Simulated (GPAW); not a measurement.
**S K-edge XANES of CaCu2S2 (P-3m1)**

Aim: the near-edge shape at the S K edge of CaCu2S2 (P-3m1), and what the core hole does to it.

Main program and level: GPAW 26.7.0; X-ray absorption from dipole matrix elements to empty bands, plane-wave PAW LDA.

## (1) The starting structure

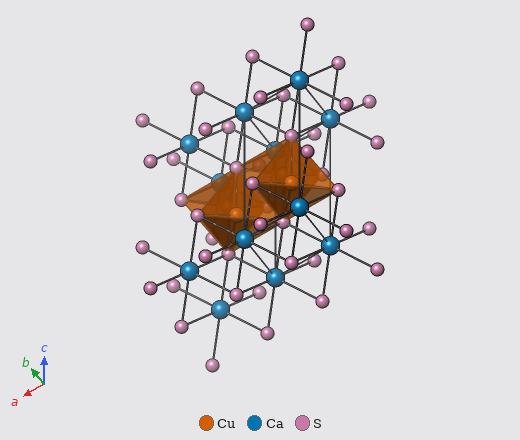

Start, viewed from a free direction; copper orange, calcium blue, sulfur pink. 2×1×1 cells are drawn. Some periodic images of atoms are drawn too.

Structure file:

```xyz
5
Lattice="3.9400 0.0000 0.0000 -1.9700 3.4121 0.0000 0.0000 0.0000 6.5230" Properties=species:S:1:pos:R:3 pbc="T T T"
Cu    1.9700    1.1374    4.0672
Cu    0.0000    2.2748    2.4558
Ca    0.0000    0.0000    0.0000
S     1.9700    1.1374    1.6549
S     0.0000    2.2748    4.8681
```

## (2) The field without a hole

A plain self-consistent run shows whether there is a gap, which decides the set-up of the core-hole run.

Input file scf.py:

```python
import numpy as np
from ase import Atoms
from ase.parallel import parprint, paropen
from gpaw import GPAW, PW, FermiDirac, Mixer, MixerDif, setup_paths
from gpaw.test import gen
setup_paths.insert(0, '.')
gen('S', name='nch1s', xcname='LDA', corehole=(1, 0, 0), write_xml=True)
from gpaw.mpi import world
world.barrier()

atoms = Atoms('Cu2CaS2',
    cell=[[3.93999996, 0, 0],
     [-1.96999998, 3.41214006, 0],
     [0, 0, 6.523]],
    scaled_positions=[[0.66666667, 0.33333333, 0.62351],
     [0.33333333, 0.66666667, 0.37649],
     [0, 0, 0],
     [0.66666667, 0.33333333, 0.2537],
     [0.33333333, 0.66666667, 0.7463]],
    pbc=True)
atoms.calc = calc = GPAW(legacy_gpaw=True, mode=PW(430, force_complex_dtype=True), xc='LDA', setups={3: 'nch1s'},
    kpts={'size': (7, 7, 4), 'gamma': True}, occupations=FermiDirac(0.05),
    charge=0, mixer=Mixer(0.1, 5, 50), maxiter=150,
    convergence={'density': 0.0001, 'eigenstates': 1e-6}, txt='scf.txt')
energy = atoms.get_potential_energy() + calc.get_reference_energy()
ef = calc.get_fermi_level()
out = dict(energy=energy, fermi=ef, forces=atoms.get_forces().tolist())
parprint(f'all-electron energy {energy:.4f} eV, Fermi level {ef:.4f} eV')
ev = np.array([[calc.get_eigenvalues(k, s) for k in range(len(calc.get_ibz_k_points()))] for s in range(calc.get_number_of_spins())])
out['homo'], out['lumo'], out['counts'] = ev[ev < ef].max(), ev[ev > ef].min(), sorted(set((ev < ef).sum((0, 2)).tolist()))
out['filled'] = (ev[:, 0] < ef).sum(1).tolist()
import json
with paropen('out.json', 'w') as f:
    json.dump(out, f)
```

Started as:

```console
$ OMP_NUM_THREADS=1 mpirun -n 4 gpaw python scf.py
```

Numbers of over 12 decimals in the logs are rounded to 6 here.

Log:

```text
Input parameters:
  convergence: {density: 0.0001,
                eigenstates: 1e-06}
  kpts: {gamma: True,
         size: (7, 7, 4)}
  maxiter: 150
  mixer: {backend: pulay,
          beta: 0.1,
          method: separate,
          nmaxold: 5,
          weight: 50}
  mode: {ecut: 430.0,
         force_complex_dtype: True,
         name: pw}
  occupations: {fixmagmom: False,
                name: fermi-dirac,
                width: 0.05}
  setups: {3: nch1s}

Initialize ...

[... PAW data sets ...]

Reference energy: -130017.774836  # eV

Spin-paired calculation

[... convergence settings ...]
Symmetries present (total): 2
  [... symmetry matrices ...]

196 k-points: 7 x 7 x 4 Monkhorst-Pack grid + [0.000000,0.000000,1/8]
60 k-points in the irreducible part of the Brillouin zone
       k-points in crystal coordinates                weights
   0:     0.00000000    0.00000000    0.00000000          1/196
   1:     0.00000000    0.00000000    0.25000000          2/196
   2:     0.00000000    0.00000000    0.50000000          1/196
   3:     0.00000000    0.14285714   -0.25000000          2/196
   4:     0.00000000    0.14285714    0.00000000          2/196
   5:     0.00000000    0.14285714    0.25000000          2/196
   6:     0.00000000    0.14285714    0.50000000          2/196
   7:     0.00000000    0.28571429   -0.25000000          2/196
   8:     0.00000000    0.28571429    0.00000000          2/196
   9:     0.00000000    0.28571429    0.25000000          2/196
          ...
  59:     0.42857143    0.42857143    0.50000000          4/196

Wave functions: Plane wave expansion
  Cutoff energy: 430.000 eV
  Number of coefficients (min, max): 1761, 1810
  Pulay-stress correction: 0.000000 eV/Ang^3 (de/decut=0.000000)
  Using FFTW library
  Wavefunction extrapolation:
    Improved wavefunction reuse through dual PAW basis

Occupation numbers: Fermi-Dirac:
  width: 0.0500  # eV

Eigensolver
   Davidson(niter=2)

Densities:
  Coarse grid: 20*20*32 grid
  Fine grid: 40*40*64 grid
  Total Charge: 0.000000

Density mixing:
  Method: separate
  Backend: pulay
  Linear mixing parameter: 0.1
  old densities: 5
  Width of damping distribution: 1.1
  Damping of long wavelength oscillations: 50

[... Hamiltonian set-up ...]
Number of atoms: 5
Number of atomic orbitals: 31
Number of bands in calculation: 31
Number of valence electrons: 44
Bands to converge: occupied

... initialized

Initializing position-dependent things.

Density initialized from atomic densities
Creating initial wave functions:
  31 bands from LCAO basis set

         S
             Cu

         Cu
             S

       Ca

Atomic positions and initial magnetic moments

Positions:
   0 Cu     1.970000    1.137380    4.067156    ( 0.0000,  0.0000,  0.0000)
   1 Cu    -0.000000    2.274760    2.455844    ( 0.0000,  0.0000,  0.0000)
   2 Ca     0.000000    0.000000    0.000000    ( 0.0000,  0.0000,  0.0000)
   3 S      1.970000    1.137380    1.654885    ( 0.0000,  0.0000,  0.0000)
   4 S     -0.000000    2.274760    4.868115    ( 0.0000,  0.0000,  0.0000)

Unit cell:
           periodic     x           y           z      points  spacing
  1. axis:    yes    3.940000    0.000000    0.000000    20     0.1706
  2. axis:    yes   -1.970000    3.412140    0.000000    20     0.1706
  3. axis:    yes    0.000000    0.000000    6.523000    32     0.2038

  Lengths:   3.940000   3.940000   6.523000
  Angles:   90.000000  90.000000 120.000000

Effective grid spacing dv^(1/3) = 0.1899

iter:   1   -27.042539
iter:   2   -26.314533   -0.61  -1.34
iter:   3   -25.872307   -0.99  -1.44
iter:   4   -25.836714   -2.16  -1.56
iter:   5   -26.095278   -1.56  -1.59
iter:   6   -25.780604   -1.66  -1.79
iter:   7   -25.812602   -3.13  -2.14
iter:   8   -25.770869   -2.34  -2.31
iter:   9   -25.772019   -3.26  -3.22
iter:  10   -25.771316c  -4.30  -3.20
iter:  11   -25.771459c  -4.42  -3.36
iter:  12   -25.771331c  -5.29  -3.44
iter:  13   -25.771302c  -5.28  -3.69
iter:  14   -25.771307c  -5.49  -4.09c
iter:  15   -25.771300c  -6.14c -4.10c

Converged after 15 iterations.

Dipole moment: (0.000000, -0.000000, -0.000000) |e|*Ang

Energy contributions relative to reference atoms: (reference = -130017.774836)

Kinetic:         -3.502888
Potential:       +2.288134
External:        +0.000000
XC:             -24.144895
Entropy (-ST):   -0.000001
Local:           -0.411650
SIC:             +0.000000
--------------------------
Free energy:    -25.771301
Extrapolated:   -25.771300

Showing only first 2 kpts
 Kpt  Band  Eigenvalues  Occupancy
  0    20      6.21443    1.99992
  0    21      6.21443    1.99992
  0    22      7.18174    0.00021
  0    23      8.36475    0.00000

  1    20      6.07329    2.00000
  1    21      6.07329    2.00000
  1    22      7.89485    0.00000
  1    23      8.32689    0.00000

Fermi level: 6.72279

Gap: 0.967 eV
Transition (v -> c):
  (s=0, k=0, n=21, [0.00, 0.00, 0.00]) -> (s=0, k=0, n=22, [0.00, 0.00, 0.00])
No difference between direct/indirect transitions

Forces in eV/Ang:
  0 Cu    0.00000   -0.00000   -0.04014
  1 Cu    0.00000    0.00000    0.04014
  2 Ca    0.00000    0.00000   -0.00000
  3 S     0.00000    0.00000    0.53199
  4 S     0.00000   -0.00000   -0.53199
Scalar-relativistic atomic LDA calculation for S (Sulfur, Z=16)
Core hole in 1s state (1s occupation: 2.0)
450 radial gridpoints.
|------------------------------------------------|
|------------------------------------------------|
[... the atom generator's iteration count ...]

Energy contributions:
-------------------------
Kinetic:     +398.923399
XC:           -24.210329
Potential:   -772.509196
-------------------------
Total:       -397.796126

state      eigenvalue         ekin         rmax
-----------------------------------------------
1s^2.0 :   -88.078630   121.519046        0.063
2s^2.0 :    -7.745453    18.438857        0.389
2p^6.0 :    -5.751715    17.606302        0.325
3s^2.0 :    -0.634959     2.788351        1.406
3p^4.0 :    -0.261139     1.948270        1.598
-----------------------------------------------
(units: Bohr and Hartree)

Generating PAW setup
Kinetic energy of the core from tauc = 386.637961197899
Cutoffs:
rc(s)=1.840
rc(p)=1.850
rc(d)=1.700
rc(vbar)=1.720
rc(comp)=1.430
rc(nct)=1.850

Kinetic energy of the core states: 385.553617
Charge: 0.0
Core electrons: 10.0
Valence electrons: 6.0
Pseudo-core charge: 0.059824
Shape function alpha=4.890
Pseudo-electron charge 6.430847
state    eigenvalue         norm
--------------------------------
3s(2) :    -0.634959     1.191395
*s    :     0.365041
3p(4) :    -0.261139     0.997058
*p    :     0.738861
*d    :     0.000000
--------------------------------

Diagonalizing with gridspacing h=0.050

state   all-electron     PAW
-------------------------------
3s:      -0.634959    -0.635587
3p:      -0.261139    -0.261554
*d:                    0.043150
*f:                    0.074695
-------------------------------
all-electron energy -130043.5461 eV, Fermi level 6.7228 eV
```

Elapsed: 12 s, on 4 MPI ranks of Intel Xeon Platinum 8375C at 2.90GHz (Ice Lake), shared host; peak memory 0.22 GiB.

The mesh shows a gap of 0.97 eV, so the hole is first treated in a charged cell, without the excited electron.

## (3) Spectrum without a core hole, S atom 4

This cheap baseline ignores the attraction of the hole: it shows the absorber's empty states as they are in the ground state. The data set with a hole of occupation 0 only carries the core orbital.

The absorber has 4 Cu at 2.41 Å and 3 Ca at 2.81 Å (7-fold, site symmetry 3m).

Input file xas.py:

```python
import numpy as np
from ase import Atoms
from ase.parallel import parprint, paropen
from gpaw import GPAW, PW, FermiDirac, Mixer, MixerDif, setup_paths
from gpaw.test import gen
setup_paths.insert(0, '.')
gen('S', name='nch1s', xcname='LDA', corehole=(1, 0, 0), write_xml=True)
from gpaw.mpi import world
world.barrier()

atoms = Atoms('Cu2CaS2',
    cell=[[3.93999996, 0, 0],
     [-1.96999998, 3.41214006, 0],
     [0, 0, 6.523]],
    scaled_positions=[[0.66666667, 0.33333333, 0.62351],
     [0.33333333, 0.66666667, 0.37649],
     [0, 0, 0],
     [0.66666667, 0.33333333, 0.2537],
     [0.33333333, 0.66666667, 0.7463]],
    pbc=True)
atoms.calc = calc = GPAW(legacy_gpaw=True, mode=PW(430, force_complex_dtype=True), xc='LDA', setups={3: 'nch1s'},
    kpts={'size': (7, 7, 4), 'gamma': True}, occupations=FermiDirac(0.02),
    charge=0, mixer=Mixer(0.1, 5, 50), maxiter=150,
    convergence={'density': 0.0001, 'eigenstates': 1e-6}, txt='scf.txt')
energy = atoms.get_potential_energy() + calc.get_reference_energy()
ef = calc.get_fermi_level()
out = dict(energy=energy, fermi=ef, forces=atoms.get_forces().tolist())
parprint(f'all-electron energy {energy:.4f} eV, Fermi level {ef:.4f} eV')
ev = np.array([[calc.get_eigenvalues(k, s) for k in range(len(calc.get_ibz_k_points()))] for s in range(calc.get_number_of_spins())])
out['homo'], out['lumo'], out['counts'] = ev[ev < ef].max(), ev[ev > ef].min(), sorted(set((ev < ef).sum((0, 2)).tolist()))
out['filled'] = (ev[:, 0] < ef).sum(1).tolist()

from ase.units import Ha
from gpaw.xas import dipole_matrix_elements
nb = int(calc.get_number_of_electrons() / 2) + 55
top, nb = nb, nb + 8 + nb // 12
nscf = calc.fixed_density(kpts={'size': (7, 7, 4), 'gamma': True}, nbands=nb,
    convergence={'bands': top, 'eigenstates': 5e-3}, maxiter=60, txt='nscf.txt')
cell = atoms.cell.array
ops = [cell.T @ U.T @ np.linalg.inv(cell.T) for U in nscf.wfs.kd.symmetry.op_scc]
filled = [22]  # bands filled in the ground state, by spin
E = np.arange(-25, 34, 0.1)
fwhm = np.interp(E, [4, 25], [0.9, 3.5])
Y, X, zero, highest = 0, 0, 1e9, 1e9
for spin in range(nscf.get_number_of_spins()):
    wfs = nscf.wfs
    mine = wfs.bd.get_slice()  # this rank's bands
    A = dipole_matrix_elements(wfs.setups[3])
    eps = np.zeros((wfs.kd.nibzkpts, nb))
    d = np.zeros((3, A.shape[1], wfs.kd.nibzkpts, nb), complex)
    for kpt in wfs.kpt_u:
        if kpt.s == spin and 3 in kpt.P_ani:
            eps[kpt.k, mine] = kpt.eps_n * Ha
            d[:, :, kpt.k, mine] = (kpt.weight * wfs.nspins / 2) ** 0.5 * np.inner(A, kpt.P_ani[3])
    world.sum(eps)
    world.sum(d)
    T = np.einsum('amkn,bmkn->abkn', d, d.conj()).real
    T = sum(np.einsum('ai,ijkn,bj->abkn', R, T, R) for R in ops) / len(ops)
    empty = np.ones_like(eps, bool) & (np.arange(nb) >= filled[spin])
    zero, highest = min(zero, eps[empty].min()), min(highest, eps[:, top - 1].min())
    lines = [(eps, T, empty)] if spin == 0 else lines + [(eps, T, empty)]
for eps, T, empty in lines:
    f = np.einsum('aakn->akn', T).reshape(3, -1)
    x = eps.ravel() - zero
    w = np.interp(x, E, fwhm) / 2.35482
    g = np.exp(-0.5 * ((E[:, None] - x) / w) ** 2) / (w * (2 * np.pi) ** 0.5)
    Y = Y + (f * empty.ravel()) @ g.T
    X = X + (f * ~empty.ravel()) @ g.T
out.update(E=E.round(2).tolist(), xas=Y.tolist(), xes=X.tolist(), zero=zero, valid=highest - zero, nk=len(eps), nb=nb)
for i in range(0, len(E), 10):
    parprint(f'{E[i]:7.2f}', *(f'{v:10.3e}' for v in Y[:, i]))
import json
with paropen('out.json', 'w') as f:
    json.dump(out, f)
```

Started as:

```console
$ OMP_NUM_THREADS=1 mpirun -n 4 gpaw python xas.py
```

Log:

```text
Input parameters:
  convergence: {density: 0.0001,
                eigenstates: 1e-06}
  kpts: {gamma: True,
         size: (7, 7, 4)}
  maxiter: 150
  mixer: {backend: pulay,
          beta: 0.1,
          method: separate,
          nmaxold: 5,
          weight: 50}
  mode: {ecut: 430.0,
         force_complex_dtype: True,
         name: pw}
  occupations: {fixmagmom: False,
                name: fermi-dirac,
[...]
*p    :     0.738861
*d    :     0.000000
--------------------------------

Diagonalizing with gridspacing h=0.050

state   all-electron     PAW
-------------------------------
3s:      -0.634959    -0.635587
3p:      -0.261139    -0.261554
*d:                    0.043150
*f:                    0.074695
-------------------------------
all-electron energy -130043.5461 eV, Fermi level 6.8198 eV
[...]
32.00  2.707e-06  2.707e-06  2.799e-06
  33.00  2.437e-06  2.437e-06  2.530e-06
[key lines of the parts left out:]
Converged after 15 iterations.
Dipole moment: (0.000000, -0.000000, -0.000000) |e|*Ang
Free energy:    -25.771301
Fermi level: 6.81983
```

Elapsed: 25 s, on 4 MPI ranks; peak memory 0.33 GiB.

The S K spectrum, S atom 4, no core hole (energy from the lowest empty level; intensity scaled to a mean of 1 over the first 20 eV; polarised curves are means over the symmetry-equivalent atoms):

```csv
E (eV),isotropic,ε ⊥ c,ε ∥ c
-2.0,0.00,0.00,0.00
-0.5,0.00,0.00,0.00
1.0,0.39,0.35,0.47
2.5,1.13,1.09,1.21
4.0,1.29,1.46,0.96
5.5,1.93,1.71,2.38
7.0,1.74,1.87,1.47
8.5,0.95,1.06,0.72
10.0,0.78,0.75,0.84
11.5,0.73,0.64,0.92
13.0,0.92,0.90,0.96
14.5,0.91,0.94,0.83
16.0,0.95,0.97,0.90
17.5,0.77,0.74,0.84
19.0,0.65,0.68,0.59
20.5,0.63,0.67,0.54
22.0,0.63,0.62,0.64
23.5,0.76,0.72,0.85
25.0,1.00,0.96,1.07
26.5,1.14,1.15,1.12
28.0,1.08,1.10,1.04
29.5,0.96,0.96,0.95
```

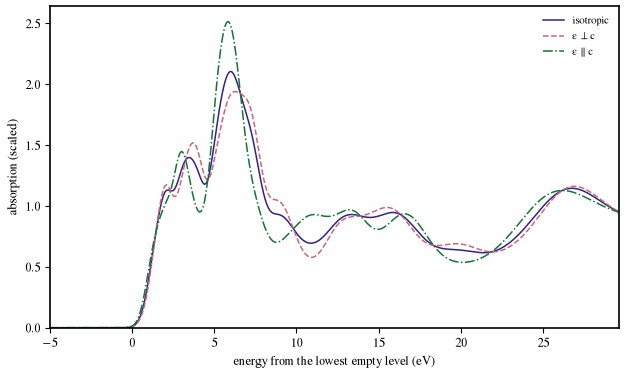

The S K edge, S atom 4, no core hole: main maxima at 3.5, 6.0 and 15.9 eV.

Main maxima below 24 eV (height): 3.5 eV (1.40), 6.0 eV (2.11) and 15.9 eV (0.95). A K edge sees empty p states on the absorber.

The same matrix elements for filled bands give the S K emission of S atom 4 (ground-state approximation; energy from the lowest empty level, largest value 1):

```csv
E (eV),emission
-24.0,0.00
-22.5,0.00
-21.0,0.00
-19.5,0.00
-18.0,0.00
-16.5,0.00
-15.0,0.00
-13.5,0.00
-12.0,0.00
-10.5,0.00
-9.0,0.00
-7.5,0.02
-6.0,0.34
-4.5,0.50
-3.0,0.07
-1.5,0.31
0.0,0.00
1.5,0.00
3.0,0.00
```

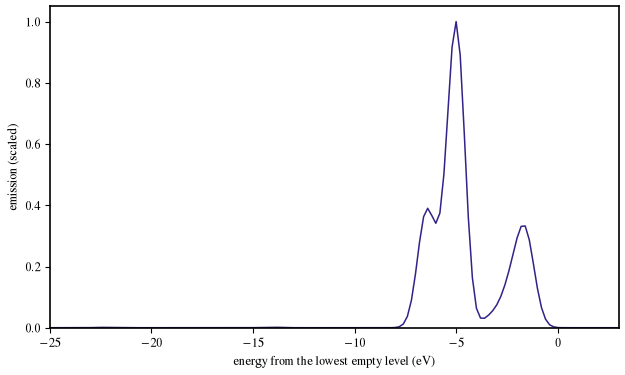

X-ray emission from the filled bands.

Emission maxima: -5.0 eV (1.00) and -1.6 eV (0.33).

## (4) Reference energy of the supercell

The photon energy needs a difference of total energies, so the cell and mesh of the coming hole run are first run without a hole.

scf.py, as its differences from that of step 2:

```diff
@@ -10,14 +10,24 @@
 
-atoms = Atoms('Cu2CaS2',
-    cell=[[3.93999996, 0, 0],
-     [-1.96999998, 3.41214006, 0],
-     [0, 0, 6.523]],
-    scaled_positions=[[0.66666667, 0.33333333, 0.62351],
-     [0.33333333, 0.66666667, 0.37649],
+atoms = Atoms('Cu6Ca3S6',
+    cell=[[-5.90999994, 3.41214006, 0],
+     [-5.90999994, -3.41214006, 0],
+     [3.93999996, 0, 6.523]],
+    scaled_positions=[[0.20783667, 0.87450333, 0.62351],
+     [0.54117, 0.20783667, 0.62351],
+     [0.87450333, 0.54117, 0.62351],
+     [0.45883, 0.79216333, 0.37649],
+     [0.79216333, 0.12549667, 0.37649],
+     [0.12549667, 0.45883, 0.37649],
      [0, 0, 0],
-     [0.66666667, 0.33333333, 0.2537],
-     [0.33333333, 0.66666667, 0.7463]],
+     [0.33333333, 0.33333333, 0],
+     [0.66666667, 0.66666667, 0],
+     [0.08456667, 0.75123333, 0.2537],
+     [0.4179, 0.08456667, 0.2537],
+     [0.75123333, 0.4179, 0.2537],
+     [0.5821, 0.91543333, 0.7463],
+     [0.91543333, 0.24876667, 0.7463],
+     [0.24876667, 0.5821, 0.7463]],
     pbc=True)
-atoms.calc = calc = GPAW(legacy_gpaw=True, mode=PW(430, force_complex_dtype=True), xc='LDA', setups={3: 'nch1s'},
-    kpts={'size': (7, 7, 4), 'gamma': True}, occupations=FermiDirac(0.05),
+atoms.calc = calc = GPAW(legacy_gpaw=True, mode=PW(430, force_complex_dtype=True), xc='LDA', setups={9: 'nch1s'},
+    kpts={'size': (3, 3, 3), 'gamma': True}, occupations=FermiDirac(0.02),
     charge=0, mixer=Mixer(0.1, 5, 50), maxiter=150,
```

Started as:

```console
$ OMP_NUM_THREADS=1 mpirun -n 4 gpaw python scf.py
```

Log:

```text
Input parameters:
  convergence: {density: 0.0001,
                eigenstates: 1e-06}
  kpts: {gamma: True,
         size: (3, 3, 3)}
  maxiter: 150
  mixer: {backend: pulay,
          beta: 0.1,
          method: separate,
          nmaxold: 5,
          weight: 50}
  mode: {ecut: 430.0,
         force_complex_dtype: True,
         name: pw}
  occupations: {fixmagmom: False,
                name: fermi-dirac,
[...]
3s(2) :    -0.634959     1.191395
*s    :     0.365041
3p(4) :    -0.261139     0.997058
*p    :     0.738861
*d    :     0.000000
--------------------------------

Diagonalizing with gridspacing h=0.050

state   all-electron     PAW
-------------------------------
3s:      -0.634959    -0.635587
3p:      -0.261139    -0.261554
*d:                    0.043150
*f:                    0.074695
-------------------------------
all-electron energy -390130.6343 eV, Fermi level 6.7601 eV
[key lines of the parts left out:]
Converged after 17 iterations.
Dipole moment: (-0.000000, -0.000000, -0.000000) |e|*Ang
Free energy:    -77.309802
Fermi level: 6.76009
```

Elapsed: 54 s, on 4 MPI ranks; peak memory 0.34 GiB.

Reference energy: -390130.634 eV with the cores included.

[end of part 1 of 3]

[Banner, clock and machine lines of the logs are left out without a mark of their own.]

[Logs are printed without paths, hosts, clocks, repeated set-up lines and the standing remarks that a program may print on its own settings, such as how far it seeks lower states.]

[Hosts, paths, dates, database ids (printed as entryN), source tags and the programs' standing remarks are cut or masked in the printed files.]

[Lists of maxima count a maximum above −3 eV only where it reaches 4 % of the highest in the window and stands out from its surroundings by 2 % of it (1.5 % where it reaches 55 %); shoulders and weaker maxima are passed over, and of the rest the first, up to two pre-edge ones and the few strongest are named.]
